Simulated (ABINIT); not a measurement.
# Electron bands of PbO

PbO in the tetragonal space group P4/nmm; a = 3.975 Å and c = 5.023 Å. These bands were taken from a PBE calculation by ABINIT (a plane-wave cutoff of 1143 eV). Dots are the computed points. Zero is the top of the valence band.

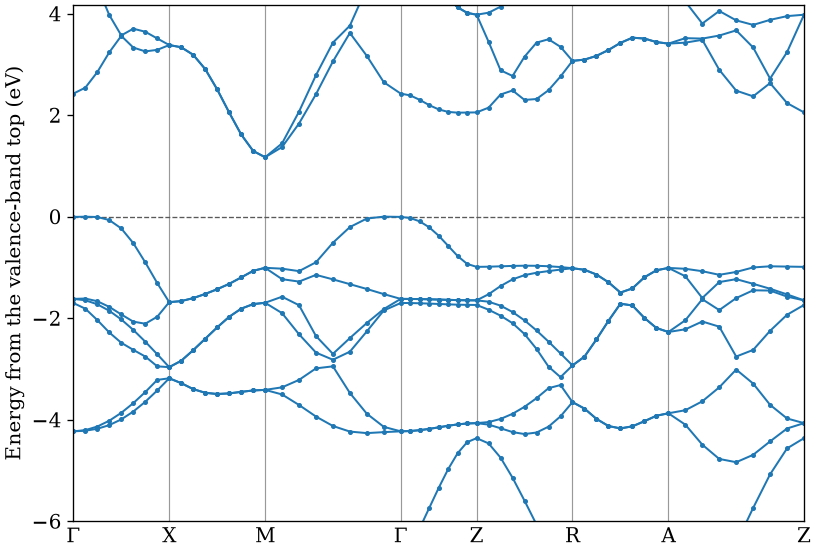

**Where on the path is the highest filled state?** Between Γ and M (about 12 % of the way from Γ). Another maximum, between Γ and X (about 12 % of the way from Γ), lies only 1 meV lower.

**Where does the lowest empty state lie?** At M.

**Is the gap on this path direct, and how large is it?** Indirect, 1.17 eV; the smallest vertical gap is 2.18 eV.

Gaps from PBE tend to fall short of measured ones, often by a third or more. The run leaves out spin–orbit coupling, which for Pb splits and shifts bands noticeably.

Measured cost of this study's runs, whether or not they are used above (ABINIT, PBE, PbO, 4 atoms, cutoff 42 Ha), all on 8 MPI ranks of Intel Xeon 6975P-C (Granite Rapids), shared host:

| run | k-mesh | wall time |
| --- | --- | --- |
| SCF | 6×6×4 | 36 s |
| bands | – | 31 s |

Each time is that of one step. Some steps read the files of earlier runs, which need not all be listed here.
